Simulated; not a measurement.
**Run report: C, geometry relaxation (part 1 of 2)**

C (slab, 9 atoms in the cell), computed with DFT PBEsol, scalar-relativistic, plane waves, PAW, no spin polarisation.

The structure derives from a Materials Project entry. The input holds or restrains some coordinates. Forces given for the steps count only the free coordinates. It belongs to a series of runs on one base structure; here: C put at a bridge C-C site. Figures and captions count atoms from 1; the log counts them from 0 in places.

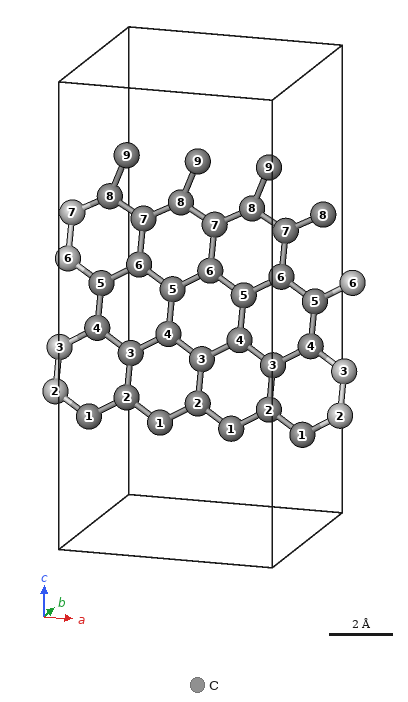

*The starting structure (ball-and-stick view of the 3 repeat of the cell, with the vacuum cut short, seen slightly off an axis; neighbours outside the cell are drawn fainter; atoms are numbered from 1 in the order of the input). An atom can appear more than once, as a periodic image.*

## Input
```yaml
crystal:
  lattice:
    - [2.4588140219, 0.0, 0.0]
    - [-1.229407011, 8.7848638262, 0.0]
    - [0.0, 0.0, 25.8863084262]
  atoms:
    - { symbol: C, position: [0.039169795, 0.07833959, 0.3283589092] }
    - { symbol: C, position: [0.5489622438, 0.0979244875, 0.3549610355] }
    - { symbol: C, position: [0.5685471413, 0.1370942825, 0.4081652878] }
    - { symbol: C, position: [0.07833959, 0.1566791801, 0.4347674139] }
    - { symbol: C, position: [0.0983387834, 0.1966788025, 0.4884477989] }
    - { symbol: C, position: [0.6080952746, 0.2161916933, 0.5144632024] }
    - { symbol: C, position: [0.628851908, 0.2577090326, 0.5695623616] }
    - { symbol: C, position: [0.1376138347, 0.2752333422, 0.5927076331] }
    - { symbol: C, position: [0.3832328713, 0.2664711874, 0.646790277] }
basis:
  ecutwfc: 420
kpoints:
  mp_grid: { grid: [12, 4, 1] }
hamiltonian:
  xc: pbesol
scf:
  occupations: { method: gaussian, width: 0.1 }
output:
  forces: true
  eigenvalues: true
  write_density: true
  write_potential: true
  elf: true
  volumetric_format: npy
relax:
  adjacent_minimum: "off"
  f_tol: 0.03
  max_steps: 70
  constraints: [{ sites: [0, 1, 2, 3] }]
efield:
  axis: 3
  dipole_correction: true
  ramp_width: 0.04
```

Run as:
```bash
dft run input.yaml --threads 1 --pin off --max-ram 2560MiB --backend cpu --events-out ev --progress --plain --runs-dir out
```

## Output
```
Engine: dft, aarch64-unknown-linux-gnu
Pseudopotentials: kind: paw
Pseudopotential: C, paw, valence charge 4, recommended cutoff 420 eV (normal), C.paw
Functional definition: PBEsol
  exchange = pbesol_x
  correlation = pbesol_c
Crystal: 9 atoms, lattice volume = 559.153 Å³
Basis set: ecut = 420 eV, 10839 PW (Γ), exchange–correlation on 36×120×360 points (8 copies of the dense FFT grid, shifted against one another)
Bands: 27, of which v1, the nominal top of the filled ones, is band 18 counted from 1 (17 counted from 0)
Symmetry: 1 space group operations
Space group: P1 (ITA 1), of the structure as read, at distance tolerance 8.2e-5 Å
k-points: 26 of 48 (time reversal used)
Non-local potential: C, projectors of the file, l = 0: 2, l = 1: 2, l = 2: 1
PAW form: soft (Blöchl's): semilocal exchange-correlation on the pseudo side does not see the compensation charge
PAW frozen core: C, regenerated for the run's functional, and the local potential with it (the file was generated under x = pbe(κ = 0.804, μ = 0.2195149727645171), c = pbe(β = 0.06672455060314922))
PAW one-centre angular grid: C, 110 points (default); XC on 64 Gauss nodes
Initial density: superposition of atomic densities (neutral atoms: chi_scale 0, normalization atom), corrected by the library's trained network
Initial wavefunctions: pseudopotential atomic-orbital guess
Functional: x = pbesol(κ = 0.804, μ = 0.12345679012345678), c = pbesol(β = 0.046)
SCF iter   1: F=—  HF=-2210.791416 eV  |F-HF|=—  |Δ(HF+E_count)|=         —  Δρ=2.07e-2  dr2=1.28e1  ethr=1.77e-3  p=-0.021 e·Å  D=-6.89e-3 V/Å  ΔV_dip=0.18 eV  dr2_dipole=4.70e0  V_vac-E_F(+/−)=6.42/6.24 eV  ⟨swp⟩=10.2  Hψ=4842  notcnv=0  defer=31
efield: sawtooth ramp at fractional position 0.9676 (placed from the atoms, in the widest stretch of the axis that holds none; the zero of the levels goes with the place), width 0.0400; the density the first Hamiltonian is built on has a dipole p = -0.021 e·Å; the dipole correction subtracts the counter field D = -6.89e-3 V/Å, which shifts the + side's vacuum level by +0.18 eV against the − side's; the planar-averaged density in the ramp window peaks in size at 1.4e-5 e/Å³
preconditioner: auto → Resta (q_TF=auto, 1.727 Å⁻¹)  ε∞=1.5  [insulator: Δε(μ)=0.495 eV  Ē_g=12.732 eV  σ=0.100 eV  W_gap=1.00  n_scr=54 (ndim 8)  ℏωp=9.4 eV  f_vac=0.774  D(μ)=0.01/eV (n_scr^D=0)  ε∞_Penn≈1.5  vacuum switching on, ρ_ref=1.2e-2 e/Å³]
SCF iter   2: F=—  HF=-2284.760887 eV  |F-HF|=—  |Δ(HF+E_count)|=    7.40e1  Δρ=1.23e-1  dr2=1.41e3  ethr=1.77e-3  p=2.315 e·Å  D=7.49e-1 V/Å  ΔV_dip=-19.39 eV  dr2_dipole=8.45e2  V_vac-E_F(+/−)=-2.13/17.26 eV  ⟨swp⟩=18.2  Hψ=6947  notcnv=0  defer=102  recentre
preconditioner: auto → LDOS  [metal: Δε(μ)=0.042 eV  Ē_g=11.048 eV  σ=0.100 eV  W_gap=0.23  n_scr=54 (ndim 8)  ℏωp=9.0 eV  f_vac=0.779  D(μ)=3.26/eV (n_scr^D=22)  β→1.0]
SCF iter   3: F=—  HF=-2210.331113 eV  |F-HF|=—  |Δ(HF+E_count)|=    7.44e1  Δρ=6.54e-3  dr2=7.25e-1  ethr=1.77e-3  p=0.066 e·Å  D=2.15e-2 V/Å  ΔV_dip=-0.56 eV  dr2_dipole=2.57e-1  V_vac-E_F(+/−)=6.00/6.56 eV  ⟨swp⟩=7.1  Hψ=3492  notcnv=0  defer=80
SCF iter   4: F=—  HF=-2210.319470 eV  |F-HF|=—  |Δ(HF+E_count)|=   1.16e-2  Δρ=7.91e-3  dr2=1.24e0  ethr=1.77e-3  p=0.075 e·Å  D=2.44e-2 V/Å  ΔV_dip=-0.63 eV  dr2_dipole=3.81e-1  V_vac-E_F(+/−)=5.80/6.43 eV  ⟨swp⟩=2.6  Hψ=977  notcnv=0  defer=71
SCF iter   5: F=—  HF=-2210.326676 eV  |F-HF|=—  |Δ(HF+E_count)|=   7.21e-3  Δρ=8.01e-3  dr2=3.24e0  ethr=1.77e-3  p=0.082 e·Å  D=2.67e-2 V/Å  ΔV_dip=-0.69 eV  dr2_dipole=1.34e0  V_vac-E_F(+/−)=5.78/6.47 eV  ⟨swp⟩=1.3  Hψ=805  notcnv=0  defer=68  recentre
SCF iter   6: F=—  HF=-2210.293043 eV  |F-HF|=—  |Δ(HF+E_count)|=   3.36e-2  Δρ=1.47e-3  dr2=1.04e-2  ethr=1.77e-3  p=0.080 e·Å  D=2.59e-2 V/Å  ΔV_dip=-0.67 eV  dr2_dipole=2.00e-3  V_vac-E_F(+/−)=5.66/6.33 eV  ⟨swp⟩=1.2  Hψ=754  notcnv=0  defer=68
SCF iter   7: F=—  HF=-2210.309800 eV  |F-HF|=—  |Δ(HF+E_count)|=   1.68e-2  Δρ=6.34e-3  dr2=1.66e0  ethr=2.88e-5  p=0.032 e·Å  D=1.03e-2 V/Å  ΔV_dip=-0.27 eV  dr2_dipole=5.98e-1  V_vac-E_F(+/−)=5.85/6.11 eV  ⟨swp⟩=4.0  Hψ=1171  notcnv=0  defer=70
SCF iter   8: F=—  HF=-2210.292446 eV  |F-HF|=—  |Δ(HF+E_count)|=   1.74e-2  Δρ=1.91e-3  dr2=1.49e-1  ethr=2.88e-5  p=0.004 e·Å  D=1.38e-3 V/Å  ΔV_dip=-0.04 eV  dr2_dipole=5.49e-2  V_vac-E_F(+/−)=6.06/6.09 eV  ⟨swp⟩=2.6  Hψ=921  notcnv=0  defer=69
SCF iter   9: F=—  HF=-2210.290996 eV  |F-HF|=—  |Δ(HF+E_count)|=   1.45e-3  Δρ=7.33e-4  dr2=2.09e-2  ethr=2.88e-5  p=-0.011 e·Å  D=-3.50e-3 V/Å  ΔV_dip=0.09 eV  dr2_dipole=9.04e-3  V_vac-E_F(+/−)=6.16/6.07 eV  ⟨swp⟩=1.6  Hψ=823  notcnv=0  defer=70
SCF iter  10: F=—  HF=-2210.291134 eV  |F-HF|=—  |Δ(HF+E_count)|=   1.39e-4  Δρ=5.74e-4  dr2=1.28e-2  ethr=2.88e-5  p=0.001 e·Å  D=3.66e-4 V/Å  ΔV_dip=-0.01 eV  dr2_dipole=4.77e-3  V_vac-E_F(+/−)=6.06/6.07 eV  ⟨swp⟩=1.2  Hψ=670  notcnv=0  defer=67
SCF iter  11: F=—  HF=-2210.291083 eV  |F-HF|=—  |Δ(HF+E_count)|=   5.15e-5  Δρ=4.77e-5  dr2=2.50e-5  ethr=2.88e-5  p=0.001 e·Å  D=4.26e-4 V/Å  ΔV_dip=-0.01 eV  dr2_dipole=4.76e-6  V_vac-E_F(+/−)=6.04/6.05 eV  ⟨swp⟩=1.5  Hψ=654  notcnv=0  defer=70
SCF iter  12: F=-2210.291089 eV  HF=-2210.291089 eV  |F-HF|=6.56e-7  |Δ(HF+E_count)|=   6.35e-6  Δρ=2.63e-5  dr2=4.51e-6  ethr=6.25e-8  p=0.001 e·Å  D=4.38e-4 V/Å  ΔV_dip=-0.01 eV  dr2_dipole=4.96e-7  V_vac-E_F(+/−)=6.03/6.04 eV  ⟨swp⟩=32.1  Hψ=9197  notcnv=0
SCF 1 converged in 12 iterations: F = -2210.291089 eV  dr2 = 4.51e-6
  Residual-converged pass: ⟨swp⟩=1.0  Hψ=806  notcnv=0  max |occ|·‖R‖ = 7.0e-9 eV (tolerance 1.0e-8 eV)  dr2=4.51e-6  dr2_onsite=4.32e-8  max |Δocc| = 6.2e-10
  greatest PAW one-centre occupation: 0.735 electrons in one spin orbital (limit 2), on the C atom at site 8 (counted from 0), in its partial waves of l = 0
relax step   1: F+E_penalty+E_count = -2210.29108860 eV  Δ(F+E_penalty+E_count) = +0.000e0 eV  max|allowed force component| = 5.719e0 eV/Å  Δτ_max = 0.0000 Å  (12 SCF iters, dr2 threshold 2.25e-5 eV, accepted)
Initial density: handed on by an earlier stage of this run
Initial wavefunctions: those handed on with the density
SCF iter   1: F=—  HF=-2211.391907 eV  |F-HF|=—  |Δ(HF+E_count)|=         —  Δρ=1.78e-2  dr2=9.00e0  ethr=3.10e-3  p=0.001 e·Å  D=4.38e-4 V/Å  ΔV_dip=-0.01 eV  dr2_dipole=3.36e0  V_vac-E_F(+/−)=6.17/6.18 eV  ⟨swp⟩=4.0  Hψ=2153  notcnv=0  defer=79
efield: sawtooth ramp at fractional position 0.9676 (handed on by an earlier solve), width 0.0400; the density the first Hamiltonian is built on has a dipole p = 0.001 e·Å; the dipole correction subtracts the counter field D = 4.38e-4 V/Å, which shifts the + side's vacuum level by -0.01 eV against the − side's; the planar-averaged density in the ramp window peaks in size at 4.2e-7 e/Å³
preconditioner: auto → LDOS  [metal: Δε(μ)=0.079 eV  Ē_g=12.753 eV  σ=0.100 eV  W_gap=0.37  n_scr=54 (ndim 8)  ℏωp=9.4 eV  f_vac=0.783  D(μ)=5.54/eV (n_scr^D=28)  β→1.0]
SCF iter   2: F=—  HF=-2211.130628 eV  |F-HF|=—  |Δ(HF+E_count)|=   2.61e-1  Δρ=6.92e-3  dr2=4.94e-1  ethr=3.10e-3  p=-0.057 e·Å  D=-1.85e-2 V/Å  ΔV_dip=0.48 eV  dr2_dipole=1.42e-1  V_vac-E_F(+/−)=6.45/5.97 eV  ⟨swp⟩=2.0  Hψ=1119  notcnv=0  defer=87
SCF iter   3: F=—  HF=-2211.146972 eV  |F-HF|=—  |Δ(HF+E_count)|=   1.63e-2  Δρ=4.79e-3  dr2=4.00e-1  ethr=1.37e-3  p=-0.038 e·Å  D=-1.24e-2 V/Å  ΔV_dip=0.32 eV  dr2_dipole=1.31e-1  V_vac-E_F(+/−)=6.37/6.04 eV  ⟨swp⟩=2.0  Hψ=823  notcnv=0  defer=87
SCF iter   4: F=—  HF=-2211.132243 eV  |F-HF|=—  |Δ(HF+E_count)|=   1.47e-2  Δρ=1.17e-3  dr2=4.16e-2  ethr=1.11e-3  p=-0.045 e·Å  D=-1.47e-2 V/Å  ΔV_dip=0.38 eV  dr2_dipole=9.80e-3  V_vac-E_F(+/−)=6.40/6.02 eV  ⟨swp⟩=1.6  Hψ=650  notcnv=0  defer=87
SCF iter   5: F=—  HF=-2211.131630 eV  |F-HF|=—  |Δ(HF+E_count)|=   6.13e-4  Δρ=8.02e-4  dr2=1.05e-2  ethr=1.16e-4  p=-0.044 e·Å  D=-1.42e-2 V/Å  ΔV_dip=0.37 eV  dr2_dipole=6.81e-4  V_vac-E_F(+/−)=6.40/6.03 eV  ⟨swp⟩=1.3  Hψ=886  notcnv=0  defer=88
SCF iter   6: F=—  HF=-2211.130586 eV  |F-HF|=—  |Δ(HF+E_count)|=   1.04e-3  Δρ=6.56e-4  dr2=5.58e-3  ethr=2.90e-5  p=-0.044 e·Å  D=-1.44e-2 V/Å  ΔV_dip=0.37 eV  dr2_dipole=1.23e-5  V_vac-E_F(+/−)=6.40/6.03 eV  ⟨swp⟩=2.3  Hψ=1046  notcnv=0  defer=88
SCF iter   7: F=—  HF=-2211.130527 eV  |F-HF|=—  |Δ(HF+E_count)|=   5.85e-5  Δρ=4.53e-4  dr2=7.60e-3  ethr=1.55e-5  p=-0.045 e·Å  D=-1.45e-2 V/Å  ΔV_dip=0.38 eV  dr2_dipole=2.55e-3  V_vac-E_F(+/−)=6.41/6.03 eV  ⟨swp⟩=1.3  Hψ=625  notcnv=0  defer=88
SCF iter   8: F=—  HF=-2211.130568 eV  |F-HF|=—  |Δ(HF+E_count)|=   4.03e-5  Δρ=1.28e-4  dr2=2.51e-4  ethr=1.55e-5  p=-0.044 e·Å  D=-1.44e-2 V/Å  ΔV_dip=0.37 eV  dr2_dipole=5.44e-5  V_vac-E_F(+/−)=6.41/6.04 eV  ⟨swp⟩=1.0  Hψ=659  notcnv=0  defer=88
SCF iter   9: F=—  HF=-2211.130583 eV  |F-HF|=—  |Δ(HF+E_count)|=   1.51e-5  Δρ=9.85e-5  dr2=2.09e-4  ethr=6.98e-7  p=-0.045 e·Å  D=-1.46e-2 V/Å  ΔV_dip=0.38 eV  dr2_dipole=6.97e-5  V_vac-E_F(+/−)=6.42/6.04 eV  ⟨swp⟩=2.6  Hψ=992  notcnv=0  defer=88
SCF iter  10: F=-2211.130577 eV  HF=-2211.130581 eV  |F-HF|=3.95e-6  |Δ(HF+E_count)|=   1.33e-6  Δρ=3.56e-5  dr2=1.09e-5  ethr=2.78e-7  p=-0.045 e·Å  D=-1.46e-2 V/Å  ΔV_dip=0.38 eV  dr2_dipole=1.65e-7  V_vac-E_F(+/−)=6.42/6.04 eV  ⟨swp⟩=24.4  Hψ=7495  notcnv=0
SCF 2 converged in 10 iterations: F = -2211.130577 eV  dr2 = 1.09e-5
  greatest PAW one-centre occupation: 0.723 electrons in one spin orbital (limit 2), on the C atom at site 8 (counted from 0), in its partial waves of l = 0
relax step   2: F+E_penalty+E_count = -2211.13057746 eV  Δ(F+E_penalty+E_count) = -8.395e-1 eV  max|allowed force component| = 3.808e0 eV/Å  Δτ_max = 0.1948 Å  (10 SCF iters, dr2 threshold 1.00e-4 eV, accepted)
[... from here on the SCF iterations and repeated set-up lines of each step are left out, up to the last step ...]
SCF 3 converged in 12 iterations: F = -2211.396426 eV  dr2 = 3.32e-5
relax step   3: F+E_penalty+E_count = -2211.39642637 eV  Δ(F+E_penalty+E_count) = -2.658e-1 eV  max|allowed force component| = 5.537e0 eV/Å  Δτ_max = 0.1947 Å  (12 SCF iters, dr2 threshold 1.00e-4 eV, accepted)
SCF 4 converged in 9 iterations: F = -2211.766464 eV  dr2 = 4.60e-5
relax step   4: F+E_penalty+E_count = -2211.76646360 eV  Δ(F+E_penalty+E_count) = -3.700e-1 eV  max|allowed force component| = 1.143e0 eV/Å  Δτ_max = 0.1946 Å  (9 SCF iters, dr2 threshold 1.00e-4 eV, accepted)
SCF 5 converged in 7 iterations: F = -2211.812644 eV  dr2 = 3.48e-5
relax step   5: F+E_penalty+E_count = -2211.81264416 eV  Δ(F+E_penalty+E_count) = -4.618e-2 eV  max|allowed force component| = 1.211e-1 eV/Å  Δτ_max = 0.1774 Å  (7 SCF iters, dr2 threshold 8.17e-5 eV, accepted)
SCF 6 converged in 9 iterations: F = -2211.813989 eV  dr2 = 1.45e-7
relax step   6: F+E_penalty+E_count = -2211.81398938 eV  Δ(F+E_penalty+E_count) = -1.345e-3 eV  max|allowed force component| = 1.282e-2 eV/Å  Δτ_max = 0.0572 Å  (9 SCF iters, dr2 threshold 9.17e-7 eV, accepted)
SCF 7 converged in 2 iterations: F = -2211.813989 eV  dr2 = 8.11e-8
relax step   7: F+E_penalty+E_count = -2211.81398942 eV  Δ(F+E_penalty+E_count) = -3.856e-8 eV  max|allowed force component| = 1.251e-2 eV/Å  Δτ_max = 0.0000 Å  (2 SCF iters, accepted)
SCF 8 converged in 11 iterations: F = -2211.814623 eV  dr2 = 7.97e-8
relax step   8: F+E_penalty+E_count = -2211.81462285 eV  Δ(F+E_penalty+E_count) = -6.334e-4 eV  max|allowed force component| = 6.034e-2 eV/Å  Δτ_max = 0.0913 Å  (11 SCF iters, accepted)
SCF 9 converged in 6 iterations: F = -2211.815067 eV  dr2 = 3.19e-6
relax step   9: F+E_penalty+E_count = -2211.81506725 eV  Δ(F+E_penalty+E_count) = -4.444e-4 eV  max|allowed force component| = 7.329e-2 eV/Å  Δτ_max = 0.0896 Å  (6 SCF iters, dr2 threshold 3.47e-6 eV, accepted)
SCF 10 converged in 7 iterations: F = -2211.815370 eV  dr2 = 1.49e-7
relax step  10: F+E_penalty+E_count = -2211.81537042 eV  Δ(F+E_penalty+E_count) = -3.032e-4 eV  max|allowed force component| = 4.823e-2 eV/Å  Δτ_max = 0.0518 Å  (7 SCF iters, dr2 threshold 5.37e-6 eV, accepted)
SCF 11 converged in 9 iterations: F = -2211.815483 eV  dr2 = 1.44e-8
relax step  11: F+E_penalty+E_count = -2211.81548328 eV  Δ(F+E_penalty+E_count) = -1.129e-4 eV  max|allowed force component| = 1.201e-2 eV/Å  Δτ_max = 0.0754 Å  (9 SCF iters, dr2 threshold 1.01e-6 eV, accepted)
iter 1 solved again at ethr=3.94e-11 eV; its pass at ethr=3.10e-3 eV (dr2=1.42e-8 eV) is discarded
SCF iter   1: F=—  HF=-2211.815470 eV  |F-HF|=—  |Δ(HF+E_count)|=         —  Δρ=9.99e-7  dr2=1.38e-8  ethr=3.94e-11  p=-0.080 e·Å  D=-2.59e-2 V/Å  ΔV_dip=0.67 eV  dr2_dipole=2.48e-9  V_vac-E_F(+/−)=6.72/6.05 eV  ⟨swp⟩=1.0  Hψ=2028  notcnv=0
efield: sawtooth ramp at fractional position 0.9676 (handed on by an earlier solve), width 0.0400; the density the first Hamiltonian is built on has a dipole p = -0.080 e·Å; the dipole correction subtracts the counter field D = -2.59e-2 V/Å, which shifts the + side's vacuum level by +0.67 eV against the − side's; the planar-averaged density in the ramp window peaks in size at 1.5e-7 e/Å³
preconditioner: auto → LDOS  [metal: Δε(μ)=0.034 eV  Ē_g=12.852 eV  σ=0.100 eV  W_gap=0.19  n_scr=54 (ndim 8)  ℏωp=9.4 eV  f_vac=0.784  D(μ)=8.11/eV (n_scr^D=48)  β→1.0]
SCF iter   2: F=-2211.815483 eV  HF=-2211.815483 eV  |F-HF|=2.21e-8  |Δ(HF+E_count)|=   1.29e-5  Δρ=6.64e-7  dr2=5.89e-9  ethr=3.83e-11  p=-0.080 e·Å  D=-2.59e-2 V/Å  ΔV_dip=0.67 eV  dr2_dipole=1.00e-9  V_vac-E_F(+/−)=6.72/6.05 eV  ⟨swp⟩=10.0  Hψ=4635  notcnv=0
SCF 12 converged in 2 iterations: F = -2211.815483 eV  dr2 = 5.89e-9
relax step  12: F+E_penalty+E_count = -2211.81548329 eV  Δ(F+E_penalty+E_count) = -8.281e-9 eV  max|allowed force component| = 1.201e-2 eV/Å  Δτ_max = 0.0000 Å  (2 SCF iters, accepted)
```

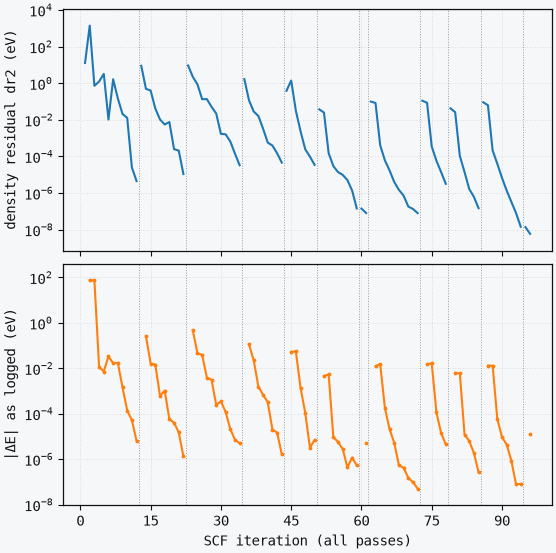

*Convergence of the self-consistent field: density residual dr2 and size of the energy change against the SCF iteration. The dotted lines part the SCF passes of the relaxation: geometry steps, rejected trials and re-solves on a re-selected basis.*

The 12 passes take 2 to 12 iterations each, 96 in all.

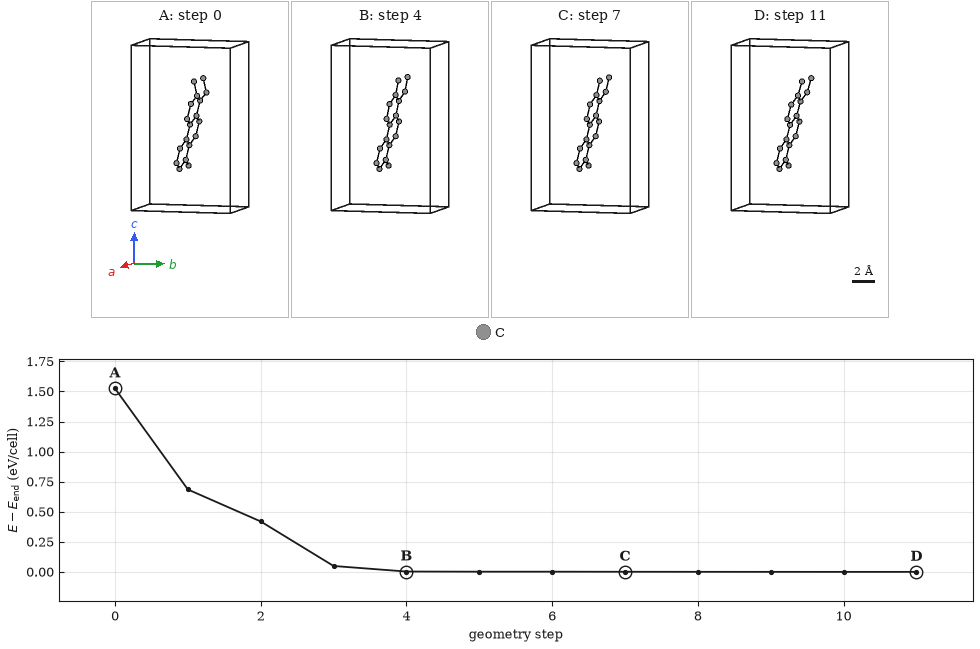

*Frames of the restrained relaxation (ball-and-stick view of the 2 repeat of the cell, with the vacuum cut short, seen slightly off an axis) above the curves, on which the letters mark them (the first geometry is step 0 here and step 1 in the log).*

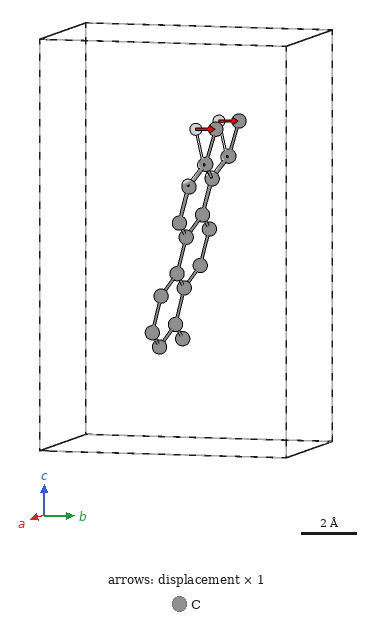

*Start (faint) and end (solid) with the displacements as red arrows, at true length (ball-and-stick view of the 2 repeat of the cell, with the vacuum cut short, seen slightly off an axis).*

Over 11 geometry steps the energy falls by 1.524 eV per cell of the calculation. Largest force component: 5.7 eV/Å at the start, 0.012 eV/Å at the end. The largest move is that of C9, 0.83 Å. The lattice vectors keep their values. Among the contacts that change: C8–C9 1.531 → 1.384 Å, C6–C7 1.472 → 1.410 Å, C7–C8 1.376 → 1.428 Å, C4–C5 1.433 → 1.418 Å. Among the angles that change: C7–C8–C9 91.9° → 120.6°, C7–C8–C9 138.7° → 120.6°, C8–C7–C8 126.6° → 118.9°. (Atoms are counted from 1 in the order of the input.)

Cost: the PBEsol relaxation behind this (9 atoms in its input) needed 9.7 min of wall time on one thread of Arm Neoverse V1, with a peak memory of 0.79 GiB. The host was shared, so the time is rough. The program was a development build.
